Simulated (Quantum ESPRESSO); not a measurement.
## BeS (F-43m): phonons against volume

Which modes of BeS drive its thermal expansion?

What experiment has found for this phase:
- heat capacity C_P per formula unit 34.2 J/mol/K and bulk modulus 105 GPa near room temperature (given in “High-Throughput Prediction of Finite-Temperature Properties using the Quasi-Harmonic Approximation”, 2016, arXiv:1603.06924)

Program: Quantum ESPRESSO 7.5. Level of theory: DFT LDA, scalar-relativistic, plane waves, GBRV ultrasoft pseudopotentials. Results are calculated unless marked as measured.

The database entry behind the starting cell differs from later determinations by our own check (0.1 to 0.3 % short, probably kX units), so it need not match the best structure at ambient conditions.

## Step 1: The structure

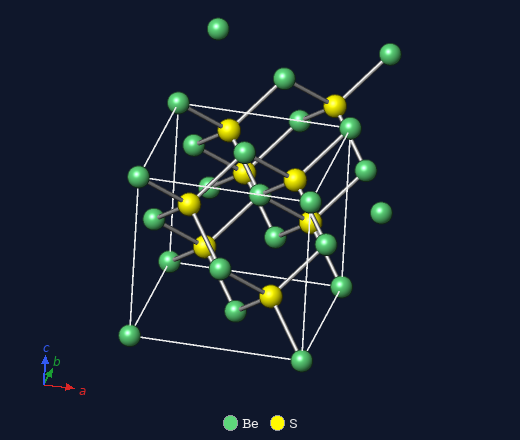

The cell as given, from a free direction (beryllium green, sulfur yellow). 1×2×1 cells are drawn. This picture shows the conventional cell, with its axes. Bonds to atoms that aren't drawn are left out. Some periodic images of atoms are drawn too.

## Step 2: A first coarse run

Before spending time, one coarse run tells the gap and the pressure of the starting cell.

Contents of probe.in:

```
 &control
    calculation='scf',
    prefix='x',
    outdir='./tmp',
    pseudo_dir='./pseudo',
    tprnfor=.true.,
    tstress=.true.,
    verbosity='high',
 /
 &system
    ibrav=0,
    nat=2,
    ntyp=2,
    ecutwfc=45.0,
    ecutrho=270.0,
    occupations='smearing',
    smearing='gaussian',
    degauss=0.01,
 /
 &electrons
    conv_thr=1.0d-07,
    mixing_beta=0.7,
    electron_maxstep=100,
 /
ATOMIC_SPECIES
 Be      9.0122  Be.upf
 S      32.0600  S.upf
CELL_PARAMETERS angstrom
     0.000000000    2.425000000    2.425000000
     2.425000000    0.000000000    2.425000000
     2.425000000    2.425000000    0.000000000
ATOMIC_POSITIONS crystal
 Be     0.000000000   0.000000000   0.000000000
 S      0.250000000   0.250000000   0.250000000
K_POINTS automatic
 6 6 6 0 0 0
```

On the command line:

```sh
> OMP_NUM_THREADS=1 mpirun -n 8 pw.x -nk 8 -in probe.in > probe.out
```

The program printed:

```text
Program PWSCF v.7.5

     This program is part of the open-source Quantum ESPRESSO suite
     for quantum simulation of materials; please cite
         "P. Giannozzi et al., J. Phys.:Condens. Matter 21 395502 (2009);
         "P. Giannozzi et al., J. Phys.:Condens. Matter 29 465901 (2017);
         "P. Giannozzi et al., J. Chem. Phys. 152 154105 (2020);
     in publications or presentations arising from this work. More details at

     Message from routine setup:
     using ibrav=0 with symmetry is DISCOURAGED, use correct ibrav instead

     G-vector sticks info
     --------------------
     sticks:   dense  smooth     PW     G-vecs:    dense   smooth      PW
     Sum         769     511    163                14331     7799    1411

     Using Slab Decomposition

     bravais-lattice index     =            0
     lattice parameter (alat)  =       6.4808  a.u.
     unit-cell volume          =     192.4695 (a.u.)^3
     number of atoms/cell      =            2
     number of atomic types    =            2
     number of electrons       =        10.00
     number of Kohn-Sham states=            9
     kinetic-energy cutoff     =      45.0000  Ry
     charge density cutoff     =     270.0000  Ry
     scf convergence threshold =      1.0E-07
     mixing beta               =       0.7000
     number of iterations used =            8  plain     mixing
     Exchange-correlation=  SLA  PZ   NOGX NOGC
                           (   1   1   0   0   0   0   0)

     celldm(1)=   6.480755  celldm(2)=   0.000000  celldm(3)=   0.000000
     celldm(4)=   0.000000  celldm(5)=   0.000000  celldm(6)=   0.000000

     crystal axes: (cart. coord. in units of alat)
               a(1) = (   0.000000   0.707107   0.707107 )
               a(2) = (   0.707107   0.000000   0.707107 )
               a(3) = (   0.707107   0.707107   0.000000 )

     reciprocal axes: (cart. coord. in units 2 pi/alat)
               b(1) = ( -0.707107  0.707107  0.707107 )
               b(2) = (  0.707107 -0.707107  0.707107 )
               b(3) = (  0.707107  0.707107 -0.707107 )

     PseudoPot. # 1 for Be read from file:
     ./pseudo/Be.upf
     Pseudo is Ultrasoft, Zval =  4.0
     Using radial grid of  769 points,  6 beta functions with:
                l(1) =   0
                l(2) =   0
                l(3) =   0
                l(4) =   1
                l(5) =   1
                l(6) =   2
     Q(r) pseudized with 10 coefficients,  rinner =    1.000   1.000   1.000
                                                       1.000   1.000

     PseudoPot. # 2 for S  read from file:
     ./pseudo/S.upf
     Pseudo is Ultrasoft + core correction, Zval =  6.0
     Using radial grid of  907 points,  6 beta functions with:
                l(1) =   0
                l(2) =   0
                l(3) =   1
                l(4) =   1
                l(5) =   2
                l(6) =   2
     Q(r) pseudized with  8 coefficients,  rinner =    1.300   1.300   1.300
                                                       1.300   1.300

     atomic species   valence    mass     pseudopotential
     Be                4.00     9.01220     Be( 1.00)
     S                 6.00    32.06000     S ( 1.00)

     24 Sym. Ops. (no inversion) found

                                    s                        frac. trans.

      isym =  1     identity

 cryst.   s( 1) = (     1          0          0      )
                  (     0          1          0      )
                  (     0          0          1      )

 cart.    s( 1) = (  1.0000000 -0.0000000  0.0000000 )
                  ( -0.0000000  1.0000000  0.0000000 )
                  ( -0.0000000  0.0000000  1.0000000 )

      isym =  2     180 deg rotation - cart. axis [0,0,1]

 cryst.   s( 2) = (     0          1         -1      )
                  (     1          0         -1      )
                  (     0          0         -1      )

 cart.    s( 2) = ( -1.0000000  0.0000000  0.0000000 )
                  (  0.0000000 -1.0000000  0.0000000 )
                  (  0.0000000 -0.0000000  1.0000000 )

      isym =  3     180 deg rotation - cart. axis [0,1,0]

 cryst.   s( 3) = (     0         -1          1      )
                  (     0         -1          0      )
                  (     1         -1          0      )

 cart.    s( 3) = ( -1.0000000 -0.0000000 -0.0000000 )
                  (  0.0000000  1.0000000 -0.0000000 )
                  (  0.0000000  0.0000000 -1.0000000 )

      isym =  4     180 deg rotation - cart. axis [1,0,0]

 cryst.   s( 4) = (    -1          0          0      )
                  (    -1          0          1      )
                  (    -1          1          0      )

 cart.    s( 4) = (  1.0000000  0.0000000 -0.0000000 )
                  ( -0.0000000 -1.0000000 -0.0000000 )
                  ( -0.0000000 -0.0000000 -1.0000000 )

      isym =  5     120 deg rotation - cart. axis [-1,-1,-1]

 cryst.   s( 5) = (     0          0          1      )
[...]
cart.    s( 5) = (  0.0000000  1.0000000 -0.0000000 )
[...]
isym =  6     120 deg rotation - cart. axis [-1,1,1]

 cryst.   s( 6) = (     1         -1          0      )
[...]
cart.    s( 6) = ( -0.0000000 -1.0000000 -0.0000000 )
[...]
isym =  7     120 deg rotation - cart. axis [1,1,-1]

 cryst.   s( 7) = (    -1          1          0      )
[...]
cart.    s( 7) = ( -0.0000000  1.0000000  0.0000000 )
[...]
isym =  8     120 deg rotation - cart. axis [1,-1,1]

 cryst.   s( 8) = (     0          0         -1      )
[...]
cart.    s( 8) = (  0.0000000 -1.0000000  0.0000000 )
[...]
isym =  9     120 deg rotation - cart. axis [1,1,1]

 cryst.   s( 9) = (     0          1          0      )
[...]
cart.    s( 9) = ( -0.0000000  0.0000000  1.0000000 )
[...]
isym = 10     120 deg rotation - cart. axis [-1,1,-1]

 cryst.   s(10) = (    -1          0          1      )
[...]
cart.    s(10) = (  0.0000000 -0.0000000  1.0000000 )
[...]
isym = 11     120 deg rotation - cart. axis [1,-1,-1]

 cryst.   s(11) = (     1          0         -1      )
[...]
cart.    s(11) = (  0.0000000  0.0000000 -1.0000000 )
[...]
isym = 12     120 deg rotation - cart. axis [-1,-1,1]

 cryst.   s(12) = (     0         -1          0      )
[...]
cart.    s(12) = ( -0.0000000 -0.0000000 -1.0000000 )
[...]
13.0267

     occupation numbers
     1.0000   1.0000   1.0000   1.0000   1.0000   0.0000   0.0000   0.0000
     0.0000

          k = 0.2357 0.2357-0.2357 (   968 PWs)   bands (ev):

   -91.9055  -7.2391   0.7286   4.4924   4.4924  10.6997  11.8376  11.8376
    15.4879

     occupation numbers
     1.0000   1.0000   1.0000   1.0000   1.0000   0.0000   0.0000   0.0000
     0.0000

          k =-0.3536-0.3536 0.3536 (   978 PWs)   bands (ev):

   -91.9055  -6.7070  -0.5087   4.2865   4.2865  10.6722  11.7373  11.7373
    16.2493

     occupation numbers
     1.0000   1.0000   1.0000   1.0000   1.0000   0.0000   0.0000   0.0000
     0.0000

          k = 0.2357 0.0000-0.0000 (   966 PWs)   bands (ev):

   -91.9055  -7.9168   3.7832   4.3854   4.3854  10.1440  12.4252  12.4252
    12.4427

     occupation numbers
     1.0000   1.0000   1.0000   1.0000   1.0000   0.0000   0.0000   0.0000
     0.0000

          k = 0.3536 0.1179-0.1179 (   981 PWs)   bands (ev):

   -91.9055  -7.2835   1.6148   3.8281   3.8653  10.3129  12.6700  12.9145
    13.3196

     occupation numbers
     1.0000   1.0000   1.0000   1.0000   1.0000   0.0000   0.0000   0.0000
     0.0000

          k =-0.2357-0.4714 0.4714 (   992 PWs)   bands (ev):

   -91.9055  -6.5963  -0.0552   3.1727   3.7689  10.5569  12.5998  13.0315
    14.9963

     occupation numbers
     1.0000   1.0000   1.0000   1.0000   1.0000   0.0000   0.0000   0.0000
     0.0000

          k =-0.1179-0.3536 0.3536 (   975 PWs)   bands (ev):

   -91.9054  -6.7796   0.3355   2.8951   4.2226  11.0830  12.5135  12.5878
    15.3805

     occupation numbers
     1.0000   1.0000   1.0000   1.0000   1.0000   0.0000   0.0000   0.0000
     0.0000

          k = 0.0000-0.2357 0.2357 (   975 PWs)   bands (ev):

[...]
occupation numbers
[...]
k = 0.4714 0.0000-0.0000 (  1002 PWs)   bands (ev):

[...]
occupation numbers
[...]
k =-0.1179-0.5893 0.5893 (   987 PWs)   bands (ev):

[...]
occupation numbers
[...]
k =-0.0000-0.4714 0.4714 (   981 PWs)   bands (ev):

[...]
occupation numbers
[...]
k =-0.7071 0.0000 0.0000 (   982 PWs)   bands (ev):

   -91.9054  -6.1630   0.2966   2.6592   2.6592   8.2277  10.1189  17.8760
    17.8760

     occupation numbers
     1.0000   1.0000   1.0000   1.0000   1.0000   0.0000   0.0000   0.0000
     0.0000

          k =-0.2357-0.4714 0.7071 (   983 PWs)   bands (ev):

   -91.9055  -6.6624   0.9137   2.3112   3.3927  10.9156  12.1624  13.0374
    15.4376

     occupation numbers
     1.0000   1.0000   1.0000   1.0000   1.0000   0.0000   0.0000   0.0000
     0.0000

          k =-0.1179-0.3536 0.5893 (   988 PWs)   bands (ev):

   -91.9054  -6.2748   0.4276   1.8622   2.9071  11.3302  12.1943  14.6692
    15.3826

     occupation numbers
     1.0000   1.0000   1.0000   1.0000   1.0000   0.0000   0.0000   0.0000
     0.0000

          k =-0.7071 0.2357 0.0000 (   978 PWs)   bands (ev):

   -91.9054  -6.1199   0.7206   1.8763   2.0825  10.2910  11.8512  15.1585
    15.6502

     occupation numbers
     1.0000   1.0000   1.0000   1.0000   1.0000   0.0000   0.0000   0.0000
     0.0000

     the Fermi energy is     6.9316 ev

!    total energy              =     -52.24915713 Ry
     estimated scf accuracy    <       0.00000002 Ry
     smearing contrib. (-TS)   =      -0.00000000 Ry
     internal energy E=F+TS    =     -52.24915713 Ry

     The total energy is F=E-TS. E is the sum of the following terms:
     one-electron contribution =     -16.67503746 Ry
     hartree contribution      =       7.92682119 Ry
     xc contribution           =     -13.28811306 Ry
     ewald contribution        =     -30.21282780 Ry

     convergence has been achieved in   6 iterations

     Forces acting on atoms (cartesian axes, Ry/au):

     atom    1 type  1   force =    -0.00000000    0.00000000    0.00000000
     atom    2 type  2   force =    -0.00000000   -0.00000000   -0.00000000
     The non-local contrib.  to forces
     atom    1 type  1   force =    -0.00000000   -0.00000000    0.00000000
     atom    2 type  2   force =    -0.00000000   -0.00000000    0.00000000
     The ionic contribution  to forces
     atom    1 type  1   force =     0.00000000    0.00000000    0.00000000
     atom    2 type  2   force =     0.00000000   -0.00000000    0.00000000
     The local contribution  to forces
     atom    1 type  1   force =     0.00000000    0.00000000   -0.00000000
     atom    2 type  2   force =    -0.00000000   -0.00000000   -0.00000000
     The core correction contribution to forces
     atom    1 type  1   force =     0.00000000    0.00000000    0.00000000
     atom    2 type  2   force =    -0.00000000    0.00000000   -0.00000000
     The Hubbard contrib.    to forces
     atom    1 type  1   force =     0.00000000    0.00000000    0.00000000
     atom    2 type  2   force =     0.00000000    0.00000000    0.00000000
     The SCF correction term to forces
     atom    1 type  1   force =     0.00000000   -0.00000000   -0.00000000
     atom    2 type  2   force =    -0.00000000    0.00000000    0.00000000

     Total force =     0.000000     Total SCF correction =     0.000000

     Computing stress (Cartesian axis) and pressure

          total   stress  (Ry/bohr**3)                   (kbar)     P=      -31.53
  -0.00021432   0.00000000   0.00000000          -31.53        0.00        0.00
   0.00000000  -0.00021432  -0.00000000            0.00      -31.53       -0.00
   0.00000000  -0.00000000  -0.00021432            0.00       -0.00      -31.53

     kinetic stress (kbar)   5826.53     -0.00     -0.00
                                0.00   5826.53     -0.00
                                0.00      0.00   5826.53

     local   stress (kbar)   -448.80      0.00      0.00
                                0.00   -448.80      0.00
                                0.00      0.00   -448.80

     nonloc. stress (kbar)   2798.86      0.00     -0.00
                                0.00   2798.86     -0.00
                                0.00     -0.00   2798.86

     hartree stress (kbar)   2019.50      0.00      0.00
                                0.00   2019.50      0.00
                                0.00      0.00   2019.50

     exc-cor stress (kbar)    533.64      0.00      0.00
                                0.00    533.64      0.00
                                0.00      0.00    533.64

     corecor stress (kbar)  -3064.00     -0.00     -0.00
                               -0.00  -3064.00     -0.00
                               -0.00     -0.00  -3064.00

     ewald   stress (kbar)  -7697.26     -0.00     -0.00
                               -0.00  -7697.26      0.00
                               -0.00      0.00  -7697.26

     hubbard stress (kbar)      0.00      0.00      0.00
                                0.00      0.00      0.00
                                0.00      0.00      0.00

     DFT-D   stress (kbar)      0.00      0.00      0.00
[...]
XDM     stress (kbar)      0.00      0.00      0.00
[...]
dft-nl  stress (kbar)      0.00      0.00      0.00
                                0.00      0.00      0.00
                                0.00      0.00      0.00

     TS-vdW  stress (kbar)      0.00      0.00      0.00
                                0.00      0.00      0.00
                                0.00      0.00      0.00

     MDB     stress (kbar)      0.00      0.00      0.00
                                0.00      0.00      0.00
                                0.00      0.00      0.00

     3D-RISM stress (kbar)      0.00      0.00      0.00
                                0.00      0.00      0.00
                                0.00      0.00      0.00

     Writing all to output data dir ./tmp/x.save/ :
     XML data file, charge density, pseudopotentials, collected wavefunctions

   JOB DONE.
```

It took 1.3 s on 8 MPI ranks of Arm Neoverse V2, shared host; 9.7 s of CPU time.

A gap read on the k-mesh alone can miss the band edges.

Numbers from this step:

```yaml
volume_per_atom: 14.26 Å³
pressure: -3.153 GPa
gap_on_the_k_mesh: 2.895 eV
```

The start is under -3.2 GPa at this level and looks like an insulator or semiconductor on this mesh.

[end of part 1 of 8]

[Logs are printed without paths, hosts, clocks, repeated set-up lines and the standing remarks that a program may print on its own settings, such as how far it seeks lower states.]

[Hosts, paths, dates, database ids (printed as entryN), source tags and the programs' standing remarks are cut or masked in the printed files.]

[A step with changed settings may run another functional than the one named; its input shows which.]

[Of the runs on displaced cells, only some may be shown.]
